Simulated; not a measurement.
# V_Ca-V_C (−2) in a 48-atom cell of CaC2 (C2/c), part 2 of 2

One charge state (−2) of a complex in CaC2 (C2/c), run in a cell of 48 host atoms with 1 Ca and 1 C taken out.

Plane-wave PAW DFT, LDA; relaxation and single points of a defect supercell at fixed charge in a uniform background.

So far: Starting point; Geometry, LDA.

**2. Geometry, LDA (continued)**

Level of this step: plane-wave PAW DFT, LDA; relaxation of all atoms of a defect supercell at fixed charge in a uniform background.

Relaxation path:

```csv
step,energy less that of the first step (eV),largest force component (eV/Å)
1,0.0000,9.1250
2,-3.0354,1.1385
3,-3.3082,0.5438
4,-3.3414,0.4737
5,-3.3830,0.1430
6,-3.3879,0.0548
7,-3.3902,0.0327
8,-3.3916,0.0349
9,-3.3915,0.0431
10,-3.3929,0.0314
11,-3.3929,0.0120
12,-3.3929,0.0120
```

Relaxation step 9 was tried and not accepted.

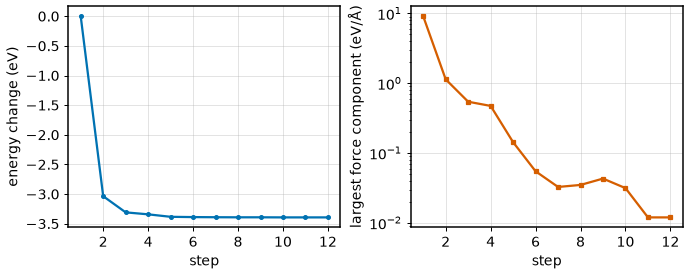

Energy and largest force along the relaxation.

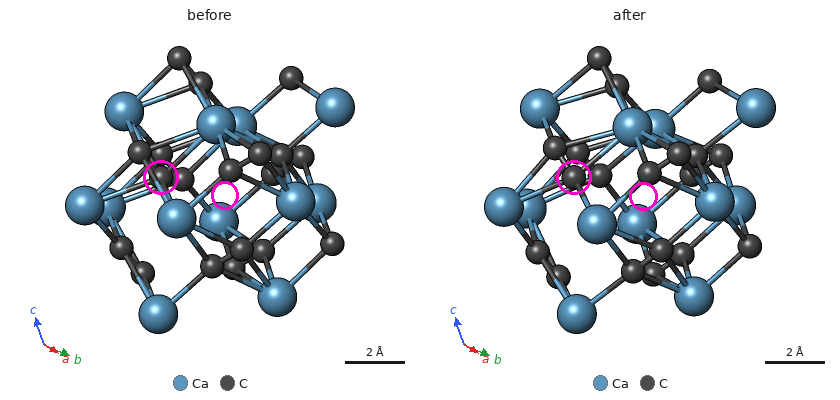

Before and after: the atoms that start within 5 Å of the centre. C36, which moves most, is ringed if it is among them. A ring with no atom in it marks the empty centre.

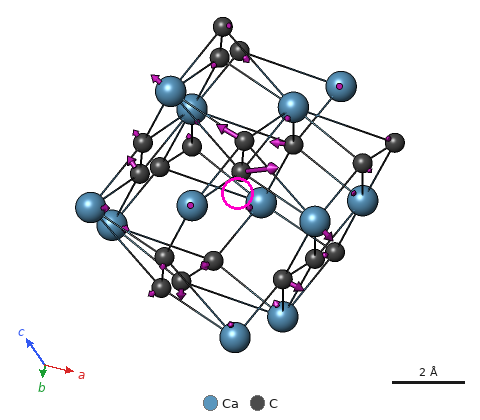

Displacements in the relaxation from the typed sites near the centre, exaggerated, the mean shift taken out; the longest in the cell stands for 0.63 Å. A ring marks the centre wherever it is empty.

The atoms that moved most (Å, from the sites as typed, ahead of the random displacement, the mean shift of all atoms taken out):

```csv
atom,dx,dy,dz,length
C36,-0.517,0.351,-0.069,0.628
C28,0.305,-0.034,-0.178,0.355
C44,-0.175,0.029,0.148,0.231
C23,0.117,-0.101,-0.169,0.229
C34,0.183,0.062,-0.081,0.210
Ca12,-0.133,-0.048,0.144,0.202
Ca5,0.140,0.018,-0.119,0.185
C43,-0.043,-0.139,0.084,0.168
```

The largest force component ends at 0.0120 eV/Å, within the tolerance of 0.02 eV/Å. The energy fell by 3.39 eV, counted from the randomly displaced start.

The atoms nearest to the centre after the run:

```csv
atom,distance (Å)
C23,2.319
Ca13,2.874
C19,2.895
C34,2.950
C20,2.970
Ca14,3.107
C36,3.153
C44,3.192
```

**3. Single point**

This run also reports how far each state near the gap is spread, and the spin density at the nuclei.

qm2_M2.point/input.yaml reads:

```yaml
crystal:
  checkpoint: "../qm2_M2.relax.run"
  host: checkpoint
total_charge: -2
basis:
  ecutwfc: 420
  xc_grid: 2
hamiltonian:
  xc: lda
kpoints:
  mp_grid: { grid: [1, 1, 1] }
magnetization:
  spin_polarized: true
  initial_magnetization: 2
  spin_locking: { lock_magnetization: hard }
scf:
  occupations: { method: fermi_dirac, width: 0.01 }
  max_iter: 100
output:
  forces: true
  eigenvalues: true
  charged_corrections:
    epsilon: [[3.98, 0.0, 0.16], [0.0, 4.47, 0.0], [0.16, 0.0, 4.34]]
    static_epsilon: [[8.94, 0.0, -0.29], [0.0, 8.51, 0.0], [-0.29, 0.0, 9.4]]
    defect_position: [0.626229, 0.477424, 0.758711]
  eigenstates: { localisation: true }
  populations: true
  efg: {}
  band_densities: [{ bands: [v1, v1] }, { bands: [c1, c1] }]
  write_density: true
  write_potential: true
  volumetric_format: npy
checkpoint:
  write: "../qm2_M2.point.run"
  compress: false
  write_wavefunctions: false
  write_every: 100000
```

On the command line:

```bash
dft run input.yaml --threads 4 --pin off --max-ram 6594MiB --backend cpu --events-out ev --progress --plain --runs-dir out
```

Numbers of over 12 decimals in the logs are rounded to 6 here.

Output:

```text
[...]
crystal.checkpoint: the structure is that of <dir>, a `relax` run, at its step 12: its result, under lda at a charge of -2 e; 46 atoms read, 1 with a starting moment; this run starts in the magnetic order that was found there; [...]
[...]
Crystal: 46 atoms, lattice volume = 714.670 Å³
Basis set: ecut = 420 eV, 13973 PW (Γ), exchange–correlation on 160×128×160 points (8 copies of the dense FFT grid, shifted against one another)
Bands: 185, of which v1, the nominal top of the filled ones, is band 138 counted from 1 (137 counted from 0)
Symmetry: 1 space group operations
[...]
k-points: 1
[...]
Starting moments: Σ|m| = 2 μB on 1 of 46 sites
[...]
SCF iter   1: F=—  HF=-34112.523202 eV  |F-HF|=—  |Δ(HF+E_count)|=         —  Δρ=4.17e-2 (↑4.17e-2 ↓4.16e-2)  dr2=4.38e1  dr2_m=5.79e-2  M=2.000 μB ∫|m|=3.458 μB  β_m=0.30  ethr=3.10e-3  ⟨swp⟩=6.0  Hψ=1498  notcnv=0  defer=54
[...]
SCF iter  15: F=-34097.342482 eV  HF=-34097.342482 eV  |F-HF|=1.30e-8  |Δ(HF+E_count)|=   2.36e-8  Δρ=1.15e-6 (↑9.55e-7 ↓1.15e-6)  dr2=4.70e-8  dr2_m=1.16e-9  M=2.000 μB ∫|m|=3.048 μB  ethr=3.62e-11  ⟨swp⟩=20.5  Hψ=3317  notcnv=0
SCF 1 converged in 15 iterations: F = -34097.342482 eV  dr2 = 4.70e-8
[...]
SCF converged after 15 iterations
Stability checked in part: among states of this total moment the steps that led to this state did not find it unstable. No probe was made; neither looks for a lower state of another moment (fixed_total_moment; see scf.lower_state_search)
Magnetization: 2.0000 μB (139.0000 up, 137.0000 down)
Absolute magnetization: 3.0567 μB (∫|ρ↑−ρ↓|, with the PAW one-centre terms)
[...]
Per-site moments (μB) at R_I (Å): [(-0.00680805, 1.039252), (0.019800, 1.019025), (-0.00878114, 1.033823), [... 43 left out ...]
Free energy (F): -34097.342482 eV
[...]
Internal energy: -34097.342451 eV  (E = F + TS)
E sigma→0 (E₀):  -34097.342466 eV
Entropy (-TS):   -0.000031 eV (-0.001 meV/atom)
Fermi energy:    5.896432 (↑ 5.375294, ↓ 5.901817) eV
[...]
--- Forces (eV/Å), atoms counted from 1 ---
  atom   1  Ca     0.00234165     0.00089565     0.00041511
  atom   2  Ca     0.00114007     0.00221915     0.00155396
  [... 10 atoms left out ...]
  atom  13  Ca    -0.00118885     0.00021367     0.00085425
  atom  14  Ca    -0.00105125     0.00014077    -0.00067991
  [... 4 atoms left out ...]
  atom  19  C     -0.00115424     0.00173126    -0.00057415
  atom  20  C      0.00277894     0.00434558     0.00444277
  [... 2 atoms left out ...]
  atom  23  C     -0.00021937     0.00046165    -0.00135762
  [... 2 atoms left out ...]
  atom  26  C      0.00179972    -0.00183867     0.00236361
  [... 7 atoms left out ...]
  atom  34  C     -0.00127649     0.00391259    -0.00077196
  [... 1 atom left out ...]
  atom  36  C     -0.00290745    -0.00393050     0.00769821
  [... 6 atoms left out ...]
  atom  43  C     -0.00028537    -0.00204972    -0.00085129
  atom  44  C     -0.00046810    -0.00564349    -0.00242975
  [... 2 atoms left out ...]
  max |Σ_I F_I| component: 2.47e-4 eV/Å
--- PAW observables at the nuclei: V_zz in 10²¹ V/m², potentials from the cell's mean, atoms counted from 1 ---
  [... 24 lines on atoms farther from the defect left out ...]
  atom  13  Ca V_zz =    +4.552051   η = 0.2943   by run symmetry: allowed
            electrostatic potential = -2212.956193 V   contact ρ = 40968.249650 e/Å³   contact ρ_s (e/Å³): all electrons +0.158121, valence +0.168776
  atom  14  Ca V_zz =    -2.558559   η = 0.7893   by run symmetry: allowed
[...]
atom  19  C  V_zz =    -6.175547   η = 0.0911   by run symmetry: allowed
[...]
atom  20  C  V_zz =    -6.116641   η = 0.1113   by run symmetry: allowed
[...]
atom  23  C  V_zz =    -2.080568   η = 0.3381   by run symmetry: allowed
[...]
atom  26  C  V_zz =    -6.196536   η = 0.0765   by run symmetry: allowed
[...]
atom  34  C  V_zz =    -6.685469   η = 0.0838   by run symmetry: allowed
[...]
atom  36  C  V_zz =    -7.145867   η = 0.0969   by run symmetry: allowed
[...]
atom  43  C  V_zz =    -6.705854   η = 0.0213   by run symmetry: allowed
[...]
atom  44  C  V_zz =    -6.801376   η = 0.0920   by run symmetry: allowed
[...]
F Makov-Payne    = n/a  (the rows are of the electrons' constant alone; dft place-levels tells what screens the charge)
[...]
--- Band table (eV) ---
[...]
--- Löwdin populations: 46 sites ---
  site symbol       q [e]    m [muB]
     0     Ca      8.3676    -0.0005
     1     Ca      8.3771     0.0077
  [... 10 atoms left out ...]
    12     Ca      8.3656     0.0036
    13     Ca      8.3875     0.0045
  [... 4 atoms left out ...]
    18      C      4.7270     0.0193
    19      C      4.7571    -0.0084
  [... 2 atoms left out ...]
    22      C      4.9650     2.2793
  [... 2 atoms left out ...]
    25      C      4.7480    -0.0190
  [... 7 atoms left out ...]
    33      C      4.6783    -0.0142
  [... 1 atom left out ...]
    35      C      4.6377     0.0015
  [... 6 atoms left out ...]
    42      C      4.6388     0.0165
    43      C      4.6457    -0.0050
  [... 2 atoms left out ...]
  spilling = 0.015106 (of n_electrons = 276.000000)
--- Band densities, each state counted as filled ---
  window                                       electrons  max residual (eV)  cut levels
  bands: [v1, v1]                    1.000000 + 1.000000             3.3e-5           0
  bands: [c1, c1]                    1.000000 + 1.000000             3.8e-5           0
```

Run time: 17 s. Hardware: 4 threads of Arm Neoverse V2, shared host; peak memory 1.1 GiB; 65 s of CPU time.

States next to the filling edge at the first k-point, on the run's own zero (eigenstates.tsv). The participation number counts the atoms that a state is spread over, of 46; bands count from 0.

```csv
spin,band,energy (eV),occupation,participation,largest share on,share
down,131,3.991,1.00,18.5,C21,0.11
down,132,4.056,1.00,12.5,C32,0.16
down,133,4.167,1.00,9.6,C36,0.19
down,134,4.206,1.00,4.8,C34,0.32
down,135,4.234,1.00,12.0,C36,0.15
down,136,5.814,1.00,12.0,C23,0.26
down,137,5.989,0.00,3.7,C23,0.51
down,138,6.167,0.00,4.8,C23,0.44
down,139,6.510,0.00,2.7,C23,0.60
down,140,6.592,0.00,28.6,Ca2,0.05
down,141,7.031,0.00,38.6,C23,0.05
up,133,4.146,1.00,12.8,C36,0.15
up,134,4.184,1.00,8.4,C34,0.23
up,135,4.230,1.00,14.6,C44,0.13
up,136,4.354,1.00,4.7,C23,0.45
up,137,4.568,1.00,2.5,C23,0.62
up,138,4.768,1.00,2.6,C23,0.62
up,139,5.982,0.00,33.5,C22,0.05
up,140,6.593,0.00,27.0,Ca2,0.05
up,141,7.013,0.00,37.9,C25,0.04
up,142,7.411,0.00,29.0,C46,0.06
up,143,7.517,0.00,31.9,C24,0.05
```

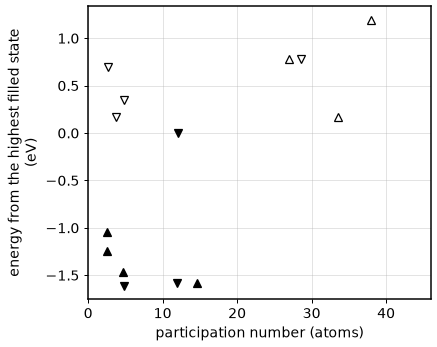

States next to the filling edge at the first k-point: energy against spread. Filled marks are occupied, open marks empty; triangles up and down are the spins.

Under LDA at the zone centre alone, the highest filled state is spin down, spread over 12 of 46 atoms, and the lowest empty one, 0.17 eV above it, is spin up, spread over 34 of 46 atoms.

Valence electrons by atom (Löwdin), nearest atoms first, with the excess over far atoms of the same element, which can also hold differences between inequivalent host sites (the log counts sites from 0):

```csv
atom,distance from the centre (Å),electrons,excess
C23,2.32,4.965,0.252
Ca13,2.87,8.366,-0.008
C19,2.90,4.727,0.014
C34,2.95,4.678,-0.034
C20,2.97,4.757,0.044
Ca14,3.11,8.387,0.014
C36,3.15,4.638,-0.075
C44,3.19,4.646,-0.067
```

The largest moments in the atoms' spheres: C23 1.68, Ca4 0.02, Ca2 0.02, Ca14 0.01, Ca8 0.01, Ca13 0.01 μB.

Contact couplings A = (2/3) μ0 ge μB gN μN ρs / (2S h), for each element's most abundant magnetic isotope:

```csv
atom,isotope,distance from the centre (Å),contact spin density (e/Å³),A (MHz)
C23,13C,2.32,0.314,26.2
C43,13C,3.34,0.237,19.7
C41,13C,4.66,0.192,16.0
C24,13C,4.06,0.118,9.8
C19,13C,2.90,0.104,8.7
Ca2,43Ca,3.58,0.362,-8.1
Ca8,43Ca,3.35,0.307,-6.8
Ca14,43Ca,3.11,0.176,-3.9
C31,13C,4.10,0.0462,3.8
C32,13C,4.07,0.0458,3.8
```

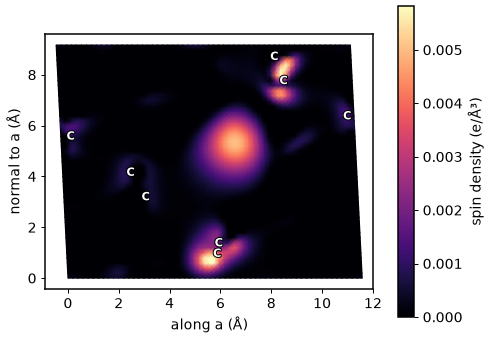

Spin density in the ab plane at fractional z = 0.759, through the centre, with atoms of C within 0.45 Å of it.

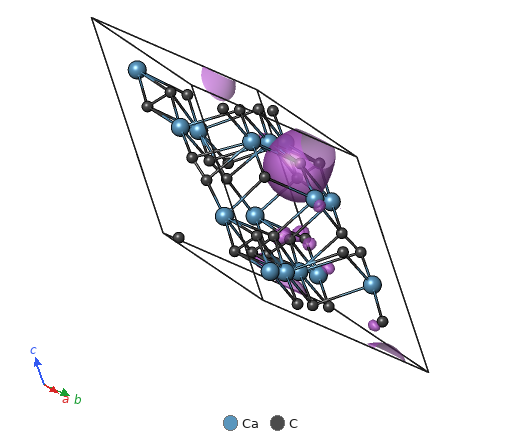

Surface of spin density = 0.017 e/Å³, which holds about 70 % of the integral of its size. Bonds to atoms that aren't drawn are left out.

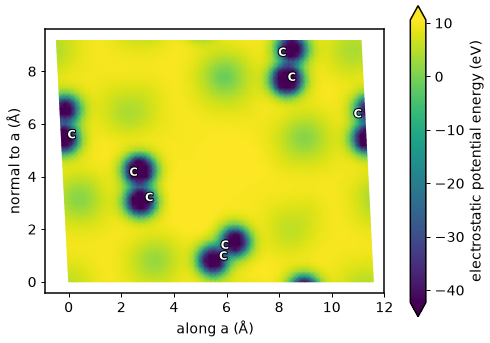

Electrostatic potential energy in the ab plane at fractional z = 0.759, through the centre, with atoms of C within 0.45 Å of it. With pseudopotentials it is smooth inside the atoms' cores, unlike the true potential.

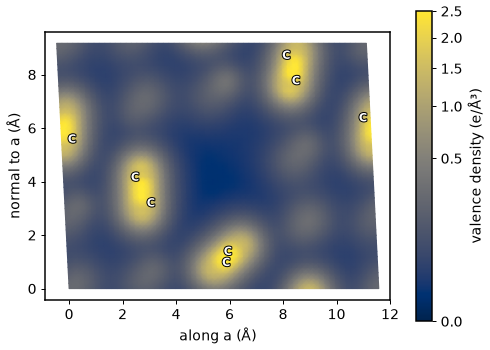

Valence density in the ab plane at fractional z = 0.759, through the centre, with atoms of C within 0.45 Å of it. It is the smooth field of the valence electrons, not physical close to the nuclei. The colour scale is stretched toward low values.

**4. What came out**

* charge: −2
* total moment: 2.00 μB, locked in the input
* energy over the lowest state of this charge, uncorrected: 3.57 eV
* energy gained in the first finished relaxation of this state as set up: 3.39 eV, from the randomly displaced start
* largest displacement from the ideal sites: 0.63 Å
* atoms nearest to the centre: C 2.32, Ca 2.87, C 2.90, C 2.95, C 2.97, Ca 3.11, C 3.15 Å
* highest filled state at the first k-point: spin down, spread over 12 of 46 atoms
* lowest empty state at the first k-point: 0.17 eV above it, spin up, spread over 34 of 46 atoms
* largest moment in an atom's sphere: 1.68 μB on C23
* largest contact hyperfine coupling: 26 MHz (13C, C23)

**Reading.** At charge −2 the cell relaxes by 3.39 eV from its start (a figure that depends in part on that start) in its first finished relaxation; after the last one (LDA) atoms stand up to 0.63 Å from the ideal sites; at the first k-point the highest filled state is spread over 12 of 46 atoms and the lowest empty one lies 0.17 eV above it. Another run of this charge, with another spin or start, lies 3.57 eV lower under LDA at the zone centre alone, so this is not the ground state. The energy fell by 3.393 eV from the randomly displaced start; against the sites as typed, C36 ends farthest off, by 0.63 Å, once the mean shift is taken out. What this leaves open: sampling at the zone centre alone can move energies of charged and open-shell states by tenths of an eV or more in cells of this size; the images are only 8.0 Å apart; LDA makes the gap too small and tends to spread out bound carriers.

[Logs are printed without paths, hosts, clocks, repeated set-up lines and the standing remarks that a program may print on its own settings, such as how far it seeks lower states.]

[Hosts, paths, dates, database ids (printed as entryN), source tags and the programs' standing remarks are cut or masked in the printed files.]

[A defect's name tells the site on which it was built; relaxed atoms can leave that site.]

[For some hosts the program warned that the k-mesh of the response run may be too coarse for force constants and the static dielectric constant; such warnings are not shown here.]
